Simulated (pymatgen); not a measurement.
# LiVO₂: powder lines of still and of vibrating atoms

LiVO₂ in the cubic space group Fd3̄m, with a = 8.254 Å (computed by DFT). The lines were computed for Cr Kα radiation (2.2910 Å) by kinematic theory, once with the atoms at rest and then with B factors that average 1.21 Å², 2.43 Å² and 4.85 Å². Each pattern is scaled to its strongest line; the right panel compares each line with its height for atoms at rest, relative to the line at the lowest angle.

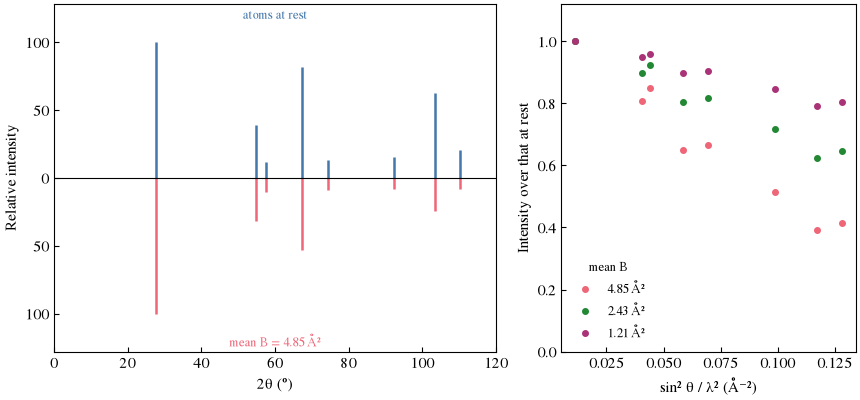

Thermal motion leaves every line where it is and weakens it by exp(−2B sin² θ/λ²), the more the higher the angle. (531) at 110.37°, the line at the highest angle that all runs share, keeps 42 % of its intensity when B averages 4.85 Å², measured against (111) at 27.82°. The formula with that mean B gives 32 %. The difference comes from the atoms' unlike B factors, which weigh differently in each line. Whether LiVO₂ takes this structure at room conditions isn't tested here.

What the underlying runs cost (pymatgen, X-ray powder pattern, LiVO2): 4 runs, 1.3 s each, on 1 thread of Arm Neoverse V2, shared host.
